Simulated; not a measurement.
# Charge state +2 of Nb_Al in AlN (F-43m)

Wanted: the geometry of Nb_Al at charge +2 in AlN (F-43m), and the states that it brings. We take a cell of 54 host atoms with 1 Al taken out and 1 Nb put in.

Program: an electronic-structure code. Level of theory: plane-wave PAW DFT, r2SCAN; relaxation and single points of a defect supercell at fixed charge in a uniform background. Results are calculated unless marked as measured.

## Step 1: The structure

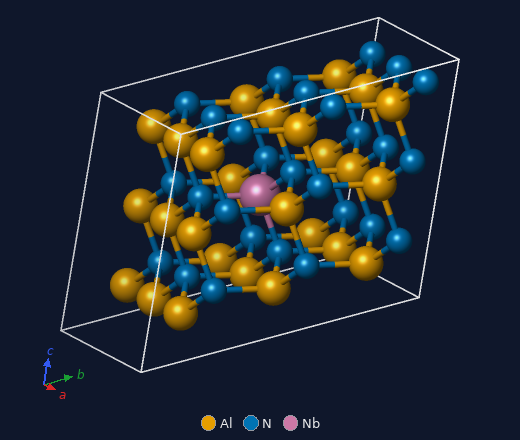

The starting structure, seen slightly off an axis (aluminium orange, nitrogen blue, niobium pink).

The cell holds 54 atoms: 26 Al, 27 N and 1 Nb. Cell: a = 9.269 Å, b = 9.269 Å, c = 9.269 Å, α = 60.0°, β = 60.0°, γ = 60.0°. It derives from AlN (space group F-43m). Nearest the centre at fractional (0.333, 0.667, 0.667): Nb35 at 0.00 Å, N34 at 1.89 Å, N30 at 1.89 Å, N18 at 1.89 Å, N36 at 1.89 Å, Al23 at 3.09 Å, Al31 at 3.09 Å, Al5 at 3.09 Å. The cell carries charge +2.

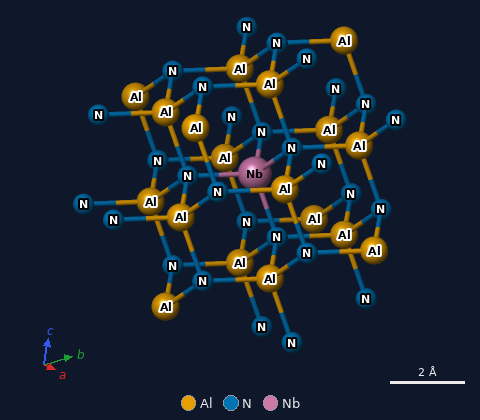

The atoms within 5 Å of the centre.

Structure file:

```xyz
54
Lattice="0.0000 6.5542 6.5542 6.5542 0.0000 6.5542 6.5542 6.5542 0.0000" Properties=species:S:1:pos:R:3 pbc="T T T"
Al    0.0000    0.0000    0.0000
N     1.0924    1.0924    1.0924
Al    2.1847    2.1847    0.0000
N     3.2771    3.2771    1.0924
Al    4.3695    4.3695    0.0000
N     5.4618    5.4618    1.0924
Al    2.1847    0.0000    2.1847
N     3.2771    1.0924    3.2771
Al    4.3695    2.1847    2.1847
N     5.4618    3.2771    3.2771
Al    6.5542    4.3695    2.1847
N     7.6466    5.4618    3.2771
Al    4.3695    0.0000    4.3695
N     5.4618    1.0924    5.4618
Al    6.5542    2.1847    4.3695
N     7.6466    3.2771    5.4618
Al    8.7389    4.3695    4.3695
N     9.8313    5.4618    5.4618
Al    0.0000    2.1847    2.1847
N     1.0924    3.2771    3.2771
Al    2.1847    4.3695    2.1847
N     3.2771    5.4618    3.2771
Al    4.3695    6.5542    2.1847
N     5.4618    7.6466    3.2771
Al    2.1847    2.1847    4.3695
N     3.2771    3.2771    5.4618
Al    4.3695    4.3695    4.3695
N     5.4618    5.4618    5.4618
Al    6.5542    6.5542    4.3695
N     7.6466    7.6466    5.4618
Al    4.3695    2.1847    6.5542
N     5.4618    3.2771    7.6466
Al    6.5542    4.3695    6.5542
N     7.6466    5.4618    7.6466
Nb    8.7389    6.5542    6.5542
N     9.8313    7.6466    7.6466
Al    0.0000    4.3695    4.3695
N     1.0924    5.4618    5.4618
Al    2.1847    6.5542    4.3695
N     3.2771    7.6466    5.4618
Al    4.3695    8.7389    4.3695
N     5.4618    9.8313    5.4618
Al    2.1847    4.3695    6.5542
N     3.2771    5.4618    7.6466
Al    4.3695    6.5542    6.5542
N     5.4618    7.6466    7.6466
Al    6.5542    8.7389    6.5542
N     7.6466    9.8313    7.6466
Al    4.3695    4.3695    8.7389
N     5.4618    5.4618    9.8313
Al    6.5542    6.5542    8.7389
N     7.6466    7.6466    9.8313
Al    8.7389    8.7389    8.7389
N     9.8313    9.8313    9.8313
```

The host's dielectric constants go in as inputs: 4.64 for the electrons alone, 8.51 with the ions, computed on the host (DFPT, PBEsol, on the r2SCAN cell), and a cell off the functional's own equilibrium shifts the ionic part.

The cell's shortest repeat is 9.3 Å.

## Step 2: Relaxation, r2SCAN

Random displacements of about 0.05 Å break the site symmetry at the start, so that the relaxation can reach a distorted minimum if there is one. Forces are taken at one point at (¼, ¼, ¼). The cell holds 2 electrons fewer than the neutral one, with a uniform background that keeps it neutral on the whole.

qp2.relax/input.yaml reads:

```yaml
crystal:
  lattice:
    - [0.0, 6.55418986, 6.55418986]
    - [6.55418986, 0.0, 6.55418986]
    - [6.55418986, 6.55418986, 0.0]
  atoms:
    - { symbol: Al, position: [0.0, 0.0, 0.0] }
    - { symbol: "N", position: [0.08333333, 0.08333333, 0.08333333] }
    - { symbol: Al, position: [0.0, 0.0, 0.33333333] }
    - { symbol: "N", position: [0.08333333, 0.08333333, 0.41666667] }
    - { symbol: Al, position: [0.0, 0.0, 0.66666667] }
    - { symbol: "N", position: [0.08333333, 0.08333333, 0.75] }
    - { symbol: Al, position: [0.0, 0.33333333, 0.0] }
    - { symbol: "N", position: [0.08333333, 0.41666667, 0.08333333] }
    - { symbol: Al, position: [0.0, 0.33333333, 0.33333333] }
    - { symbol: "N", position: [0.08333333, 0.41666667, 0.41666667] }
    - { symbol: Al, position: [0.0, 0.33333333, 0.66666667] }
    - { symbol: "N", position: [0.08333333, 0.41666667, 0.75] }
    - { symbol: Al, position: [0.0, 0.66666667, 0.0] }
    - { symbol: "N", position: [0.08333333, 0.75, 0.08333333] }
    - { symbol: Al, position: [0.0, 0.66666667, 0.33333333] }
    - { symbol: "N", position: [0.08333333, 0.75, 0.41666667] }
    - { symbol: Al, position: [0.0, 0.66666667, 0.66666667] }
    - { symbol: "N", position: [0.08333333, 0.75, 0.75] }
    - { symbol: Al, position: [0.33333333, 0.0, 0.0] }
    - { symbol: "N", position: [0.41666667, 0.08333333, 0.08333333] }
    - { symbol: Al, position: [0.33333333, 0.0, 0.33333333] }
    - { symbol: "N", position: [0.41666667, 0.08333333, 0.41666667] }
    - { symbol: Al, position: [0.33333333, 0.0, 0.66666667] }
    - { symbol: "N", position: [0.41666667, 0.08333333, 0.75] }
    - { symbol: Al, position: [0.33333333, 0.33333333, 0.0] }
    - { symbol: "N", position: [0.41666667, 0.41666667, 0.08333333] }
    - { symbol: Al, position: [0.33333333, 0.33333333, 0.33333333] }
    - { symbol: "N", position: [0.41666667, 0.41666667, 0.41666667] }
    - { symbol: Al, position: [0.33333333, 0.33333333, 0.66666667] }
    - { symbol: "N", position: [0.41666667, 0.41666667, 0.75] }
    - { symbol: Al, position: [0.33333333, 0.66666667, 0.0] }
    - { symbol: "N", position: [0.41666667, 0.75, 0.08333333] }
    - { symbol: Al, position: [0.33333333, 0.66666667, 0.33333333] }
    - { symbol: "N", position: [0.41666667, 0.75, 0.41666667] }
    - { symbol: Nb, position: [0.33333333, 0.66666667, 0.66666667] }
    - { symbol: "N", position: [0.41666667, 0.75, 0.75] }
    - { symbol: Al, position: [0.66666667, 0.0, 0.0] }
    - { symbol: "N", position: [0.75, 0.08333333, 0.08333333] }
    - { symbol: Al, position: [0.66666667, 0.0, 0.33333333] }
    - { symbol: "N", position: [0.75, 0.08333333, 0.41666667] }
    - { symbol: Al, position: [0.66666667, 0.0, 0.66666667] }
    - { symbol: "N", position: [0.75, 0.08333333, 0.75] }
    - { symbol: Al, position: [0.66666667, 0.33333333, 0.0] }
    - { symbol: "N", position: [0.75, 0.41666667, 0.08333333] }
    - { symbol: Al, position: [0.66666667, 0.33333333, 0.33333333] }
    - { symbol: "N", position: [0.75, 0.41666667, 0.41666667] }
    - { symbol: Al, position: [0.66666667, 0.33333333, 0.66666667] }
    - { symbol: "N", position: [0.75, 0.41666667, 0.75] }
    - { symbol: Al, position: [0.66666667, 0.66666667, 0.0] }
    - { symbol: "N", position: [0.75, 0.75, 0.08333333] }
    - { symbol: Al, position: [0.66666667, 0.66666667, 0.33333333] }
    - { symbol: "N", position: [0.75, 0.75, 0.41666667] }
    - { symbol: Al, position: [0.66666667, 0.66666667, 0.66666667] }
    - { symbol: "N", position: [0.75, 0.75, 0.75] }
  host:
    repeats: [3, 3, 3]
    atoms:
      - { symbol: Al, position: [0.0, 0.0, 0.0] }
      - { symbol: "N", position: [0.25, 0.25, 0.25] }
total_charge: 2
basis:
  ecutwfc: 500
  xc_grid: 2
hamiltonian:
  xc: r2scan
  pseudopotentials: { kind: paw, paw: { folder: soft_1 } }
kpoints:
  mp_grid: { grid: [1, 1, 1], shift: [0.25, 0.25, 0.25] }
scf:
  occupations: { method: fixed }
  max_iter: 80
output:
  forces: true
  charged_corrections:
    epsilon: 4.64
    static_epsilon: 8.51
    defect_position: [0.333333, 0.666667, 0.666667]
relax:
  f_tol: 0.02
  max_steps: 80
  random_displacement: { amplitude: 0.05, seed: 3544 }
checkpoint:
  write: "../qp2.relax.run"
  compress: false
  write_wavefunctions: true
  write_every: 100000
```

Launch:

```console
$ dft run input.yaml --threads 4 --pin off --max-ram 7536MiB --backend cpu --events-out ev --progress --plain --runs-dir out
```

Numbers of over 12 decimals in the logs are rounded to 6 here.

The log of the run:

```text
[... repeated set-up lines and file paths are left out, and long positions are rounded to six places ...]
Engine: dft, aarch64-unknown-linux-gnu
Pseudopotentials: kind: paw
Pseudopotential: Al, paw, valence charge 3, recommended cutoff 500 eV (meta_gga), soft_1/Al.paw
Pseudopotential: N, paw, valence charge 5, recommended cutoff 500 eV (meta_gga), soft_1/N.paw
Pseudopotential: Nb, paw, valence charge 13, recommended cutoff 500 eV (meta_gga), soft_1/Nb.paw
Functional definition: r2SCAN
  parameter k0 = 0.174
  parameter k1 = 0.065
  parameter a1 = 4.9479
  exchange = r2scan_x(k0 = k0, k1 = k1, a1 = a1)
  correlation = r2scan_c
Crystal: 54 atoms, lattice volume = 563.102 Å³
Basis set: ecut = 500 eV, 14331 PW (Γ), exchange–correlation on 144×144×144 points (8 copies of the dense FFT grid, shifted against one another)
Bands: 166, of which v1, the nominal top of the filled ones, is band 112 counted from 1 (111 counted from 0)
Symmetry: 1 space group operations
k-points: 1
Non-local potential: Al, projectors of the file, l = 0: 2, l = 1: 2, l = 2: 1
Non-local potential: N, projectors of the file, l = 0: 2, l = 1: 2, l = 2: 1
Non-local potential: Nb, projectors of the file, l = 0: 3, l = 1: 2, l = 2: 2, l = 3: 1
PAW form: soft (Blöchl's): semilocal exchange-correlation on the pseudo side does not see the compensation charge
PAW frozen core: Al, regenerated for the run's functional (the file was generated under x = pbe(κ = 0.804, μ = 0.219515), c = pbe(β = 0.066725))
PAW frozen core: N, regenerated for the run's functional (the file was generated under x = pbe(κ = 0.804, μ = 0.219515), c = pbe(β = 0.066725))
PAW frozen core: Nb, regenerated for the run's functional (the file was generated under x = pbe(κ = 0.804, μ = 0.219515), c = pbe(β = 0.066725))
PAW one-centre angular grid: Al, 302 points (default); XC on 160 Gauss nodes
PAW one-centre angular grid: N, 302 points (default); XC on 160 Gauss nodes
PAW one-centre angular grid: Nb, 590 points (default); XC on 160 Gauss nodes
Initial density: superposition of atomic densities (chi_scale 0.1, normalization cell, long waves kept (reshape's long-wave potential 0.21 eV rms))
Initial wavefunctions: pseudopotential atomic-orbital guess
Functional: x = r2scan, c = r2scan; τ floored in thin density (d = 2e-4 eV/Å³)
SCF iter   1: F=—  HF=-29137.049755 eV  |F-HF|=—  |Δ(HF+E_count)|=         —  Δρ=1.45e-1  dr2=1.46e2  dr2_τ=1.59e1  ethr=3.10e-3  ⟨swp⟩=4.0  Hψ=538  notcnv=0  defer=52
preconditioner: auto → Resta (q_TF=auto, 2.340 Å⁻¹)  ε∞=3.4  [insulator: Δε(μ)=4.307 eV  Ē_g=14.908 eV  n_scr=112 (ndim 8)  ℏωp=23.0 eV  f_vac=0.000  ε∞_Penn≈3.4]
SCF iter   2: F=—  HF=-29100.489876 eV  |F-HF|=—  |Δ(HF+E_count)|=    3.66e1  Δρ=4.96e-2  dr2=1.08e1  dr2_τ=3.63e0  ethr=3.10e-3  ⟨swp⟩=3.0  Hψ=324  notcnv=0  defer=52
SCF iter   3: F=—  HF=-29102.830856 eV  |F-HF|=—  |Δ(HF+E_count)|=    2.34e0  Δρ=2.64e-2  dr2=2.83e0  dr2_τ=2.56e-1  ethr=3.10e-3  ⟨swp⟩=3.0  Hψ=224  notcnv=0  defer=52
SCF iter   4: F=—  HF=-29103.236030 eV  |F-HF|=—  |Δ(HF+E_count)|=   4.05e-1  Δρ=1.09e-2  dr2=8.33e-1  dr2_τ=1.69e-1  ethr=1.26e-3  ⟨swp⟩=3.0  Hψ=229  notcnv=0  defer=52
SCF iter   5: F=—  HF=-29103.122976 eV  |F-HF|=—  |Δ(HF+E_count)|=   1.13e-1  Δρ=1.74e-3  dr2=1.15e-2  dr2_τ=2.65e-3  ethr=3.72e-4  ⟨swp⟩=3.0  Hψ=229  notcnv=0  defer=52
SCF iter   6: F=—  HF=-29103.125654 eV  |F-HF|=—  |Δ(HF+E_count)|=   2.68e-3  Δρ=5.84e-4  dr2=1.42e-3  dr2_τ=1.62e-4  ethr=5.15e-6  ⟨swp⟩=2.0  Hψ=281  notcnv=0  defer=52
SCF iter   7: F=—  HF=-29103.126062 eV  |F-HF|=—  |Δ(HF+E_count)|=   4.08e-4  Δρ=1.78e-4  dr2=1.80e-4  dr2_τ=2.73e-5  ethr=6.33e-7  ⟨swp⟩=2.0  Hψ=224  notcnv=0  defer=52
SCF iter   8: F=—  HF=-29103.126043 eV  |F-HF|=—  |Δ(HF+E_count)|=   1.89e-5  Δρ=5.02e-5  dr2=1.25e-5  dr2_τ=2.01e-6  ethr=8.02e-8  ⟨swp⟩=2.0  Hψ=225  notcnv=0  defer=52
SCF iter   9: F=-29103.126043 eV  HF=-29103.126044 eV  |F-HF|=2.67e-7  |Δ(HF+E_count)|=   5.29e-7  Δρ=1.32e-5  dr2=8.49e-7  dr2_τ=1.18e-7  ethr=4.46e-9  ⟨swp⟩=4.0  Hψ=418  notcnv=0
SCF 1 converged in 9 iterations: F = -29103.126043 eV  dr2 = 8.49e-7
  greatest PAW one-centre occupation: 1.001 electrons in one spin orbital (limit 2), on the Nb atom at site 34 (counted from 0), in its partial waves of l = 0
relax step   1: F+E_penalty+E_count = -29103.12604332 eV  Δ(F+E_penalty+E_count) = +0.000e0 eV  max|allowed force component| = 2.555e0 eV/Å  Δτ_max = 0.0000 Å  (9 SCF iters, dr2 threshold 1.00e-5 eV, accepted)
[... the SCF cycles and remarks between the steps are left out from here to the last step ...]
relax step   2: F+E_penalty+E_count = -29105.16627906 eV  Δ(F+E_penalty+E_count) = -2.040e0 eV  max|allowed force component| = 1.237e0 eV/Å  Δτ_max = 0.0818 Å  (6 SCF iters, dr2 threshold 1.00e-4 eV, accepted)
relax step   3: F+E_penalty+E_count = -29105.67201042 eV  Δ(F+E_penalty+E_count) = -5.057e-1 eV  max|allowed force component| = 2.033e-1 eV/Å  Δτ_max = 0.0528 Å  (6 SCF iters, dr2 threshold 9.57e-5 eV, accepted)
relax step   4: F+E_penalty+E_count = -29105.66938896 eV  Δ(F+E_penalty+E_count) = +2.621e-3 eV  max|allowed force component| = 2.507e-1 eV/Å  Δτ_max = 0.0296 Å  (6 SCF iters, dr2 threshold 2.58e-6 eV, rejected (line search))
relax step   5: F+E_penalty+E_count = -29105.67920708 eV  Δ(F+E_penalty+E_count) = -7.197e-3 eV  max|allowed force component| = 3.083e-2 eV/Å  Δτ_max = 0.0112 Å  (7 SCF iters, accepted)
relax step   6: F+E_penalty+E_count = -29105.67910714 eV  Δ(F+E_penalty+E_count) = +9.994e-5 eV  max|allowed force component| = 4.397e-2 eV/Å  Δτ_max = 0.0024 Å  (6 SCF iters, rejected (line search))
SCF iter   1: F=—  HF=-29105.679666 eV  |F-HF|=—  |Δ(HF+E_count)|=         —  Δρ=2.10e-4  dr2=2.24e-4  dr2_τ=9.19e-4  ethr=1.19e-6  ⟨swp⟩=4.0  Hψ=327  notcnv=0  defer=52
SCF iter   2: F=—  HF=-29105.679755 eV  |F-HF|=—  |Δ(HF+E_count)|=   8.88e-5  Δρ=1.16e-4  dr2=6.45e-5  dr2_τ=2.60e-6  ethr=1.00e-7  ⟨swp⟩=2.0  Hψ=246  notcnv=0  defer=50
SCF iter   3: F=—  HF=-29105.679500 eV  |F-HF|=—  |Δ(HF+E_count)|=   2.55e-4  Δρ=4.41e-5  dr2=1.35e-5  dr2_τ=2.47e-6  ethr=2.88e-8  ⟨swp⟩=2.0  Hψ=228  notcnv=0  defer=49
SCF iter   4: F=—  HF=-29105.679498 eV  |F-HF|=—  |Δ(HF+E_count)|=   2.08e-6  Δρ=1.25e-5  dr2=5.37e-7  dr2_τ=6.30e-8  ethr=6.03e-9  ⟨swp⟩=2.0  Hψ=210  notcnv=0  defer=49
SCF iter   5: F=—  HF=-29105.679498 eV  |F-HF|=—  |Δ(HF+E_count)|=   2.33e-7  Δρ=4.99e-6  dr2=1.51e-7  dr2_τ=2.25e-8  ethr=4.46e-11  ⟨swp⟩=4.0  Hψ=468  notcnv=0
SCF iter   6: F=-29105.679498 eV  HF=-29105.679498 eV  |F-HF|=7.40e-9  |Δ(HF+E_count)|=   4.83e-9  Δρ=1.41e-6  dr2=1.45e-8  dr2_τ=2.58e-9  ethr=4.46e-11  ⟨swp⟩=4.0  Hψ=396  notcnv=0
SCF 7 converged in 6 iterations: F = -29105.679498 eV  dr2 = 1.45e-8
relax step   7: F+E_penalty+E_count = -29105.67949777 eV  Δ(F+E_penalty+E_count) = -2.907e-4 eV  max|allowed force component| = 4.115e-3 eV/Å  Δτ_max = 0.0012 Å  (6 SCF iters, accepted)
NSCF: frozen V_eff on 1 k-points
the band table was solved once a step of the walk had ended and its energy, with any forces and stress, was formed, with the checks that follow a solve (983 applications of the Hamiltonian). They found nothing against the state; [...]
iter 1 solved again at ethr=6.47e-12 eV; its pass at ethr=3.10e-3 eV (dr2=1.45e-8 eV) is discarded
SCF iter   1: F=—  HF=-29105.679498 eV  |F-HF|=—  |Δ(HF+E_count)|=         —  Δρ=1.41e-6  dr2=1.45e-8  dr2_τ=2.58e-9  ethr=6.47e-12  ⟨swp⟩=1.0  Hψ=461  notcnv=0
SCF iter   2: F=-29105.679498 eV  HF=-29105.679498 eV  |F-HF|=1.75e-10  |Δ(HF+E_count)|=   1.52e-9  Δρ=6.28e-7  dr2=2.66e-9  dr2_τ=4.53e-10  ethr=6.47e-12  ⟨swp⟩=3.0  Hψ=367  notcnv=0
SCF 8 converged in 2 iterations: F = -29105.679498 eV  dr2 = 2.66e-9
NSCF: frozen V_eff on 1 k-points
the band table was solved once a step of the walk had ended and its energy, with any forces and stress, was formed, with the checks that follow a solve (640 applications of the Hamiltonian). They found nothing against the state; [...]
SCF converged after 2 iterations
Free energy (F): -29105.679498 eV
Harris-Foulkes:  -29105.679498 eV  (|F-HF|=1.75e-10)
Internal energy: -29105.679498 eV  (E = F + TS)
E sigma→0 (E₀):  -29105.679498 eV
Fermi energy:    7.121646 eV
--- Per-component energies (eV) ---
  E_band       = 147.837965
  E_kinetic    = 4590.526074
  E_local      = -7026.087625  (includes V_loc(G=0)·N_el)
  E_nonlocal   = 1255.541084
  E_hartree    = 2636.225342
  E_xc         = -2705.849372
  E_vxc        = -3346.684545  (∫ρ·V_xc dr)
  E_paw        = -18956.914387  (= ΣΔE_a)
  E_vpaw       = -778.590356  (= ΣTr[D̂ρ^β])
  E_aug_tail   = -0.000185  (compensation charges beyond the density's cutoff)
  E_vtau       = 180.682681  (kinetic-family band-sum trace: ∫τ·v_τ [+ j·A + Jᵃ·Aᵃ] dr)
  E_ewald      = -8896.566940
  E_core_change = -2.553490  (= ΣΔE_core)
  E_smearing   = -0.000000  (= −TS)
  E_closure    = -0.000000  (closes the sum)
  E_deformation_potential = 35.180598  (in the stress; not in F)
  Σ components = -29105.679498   (vs F -29105.679498, Δ=0.00e0)
--- Forces (eV/Å), atoms counted from 1 ---
  atom   1  Al     0.00090876    -0.00072215     0.00058521
  atom   2  N      0.00078548     0.00056150     0.00049757
  [... 2 atoms left out ...]
  atom   5  Al     0.00199042    -0.00193219     0.00406832
  [... 7 atoms left out ...]
  atom  13  Al     0.00196841     0.00154318    -0.00159380
  [... 4 atoms left out ...]
  atom  18  N     -0.00344959     0.00238654     0.00280365
  [... 4 atoms left out ...]
  atom  23  Al    -0.00032170    -0.00039149     0.00051293
  [... 6 atoms left out ...]
  atom  30  N      0.00044248    -0.00189076     0.00074607
  atom  31  Al     0.00188502    -0.00008293    -0.00196958
  [... 2 atoms left out ...]
  atom  34  N     -0.00001583    -0.00142042    -0.00073196
  atom  35  Nb     0.00405274     0.00327360     0.00096816
  atom  36  N      0.00041707    -0.00422222    -0.00188807
  [... 16 atoms left out ...]
  atom  53  Al    -0.00184562     0.00114114     0.00052746
  [... 1 atom left out ...]
  max |Σ_I F_I| component: 3.53e-2 eV/Å
--- Charged-cell corrections in eV (Makov–Payne, q = +2.000 e, ε = 8.510) ---
  F (periodic)     = -29105.679498  (uncorrected; the corrections below are reported, never added to it)
  E_corr1          = +1.183667  (monopole, q²α_M/2εL)
  F Makov-Payne    = -29104.495831  (F + E_corr1; no measured alignment; for a localised charge, not one spread in a band: unchecked)
  no potential alignment in this run, which stands beside a crystal: run the host's input off dft write-host-input, and read the two finished runs by dft place-levels (neither reads a slab, a wire or a sheet, whose cell leaves a vacuum)
--- Band table (eV) ---
  k-point 0: bands = ["-49.0924", "-24.6733", "-24.6563", "-24.6560", [... 158 left out ...] "18.3022", "18.4696", "18.4701", "18.5765"]
--- Relaxed structure (7 steps of the walk, 5 accepted, 0 SCFs on fresh bases) ---
  F+E_penalty+E_count = -29105.67949777 eV   max|allowed force component| = 4.115e-3 eV/Å
  atoms:
    - { symbol: Al, position: [-0.000787, -6.314312241514095e-5, 0.000603] }
    - { symbol: N, position: [0.083867, 0.082536, 0.083188] }
    [... 2 atoms left out ...]
    - { symbol: Al, position: [-0.004270, 0.007985, 0.664240] }
    [... 7 atoms left out ...]
    - { symbol: Al, position: [-0.004241, 0.663585, 0.008636] }
    [... 4 atoms left out ...]
    - { symbol: N, position: [0.076986, 0.751818, 0.752463] }
    [... 4 atoms left out ...]
    - { symbol: Al, position: [0.331203, 0.007186, 0.664067] }
    [... 6 atoms left out ...]
    - { symbol: N, position: [0.419603, 0.409231, 0.752447] }
    - { symbol: Al, position: [0.331240, 0.663397, 0.007836] }
    [... 2 atoms left out ...]
    - { symbol: N, position: [0.419601, 0.751782, 0.409893] }
    - { symbol: Nb, position: [0.332644, 0.664869, 0.665517] }
    - { symbol: N, position: [0.418091, 0.750242, 0.750917] }
    [... 16 atoms left out ...]
    - { symbol: Al, position: [0.674993, 0.663425, 0.664049] }
    [... 1 atom left out ...]
```

Wall time 63 s (4 threads of Arm Neoverse V1, shared host); peak memory 1.2 GiB.

(Continued in part 2 of 2.)

[Logs are printed without paths, hosts, clocks, repeated set-up lines and the standing remarks that a program may print on its own settings, such as how far it seeks lower states.]

[Hosts, paths, dates, database ids (printed as entryN), source tags and the programs' standing remarks are cut or masked in the printed files.]

[A defect's name tells the site on which it was built; relaxed atoms can leave that site.]

[For some hosts the program warned that the k-mesh of the response run may be too coarse for force constants and the static dielectric constant; such warnings are not shown here.]
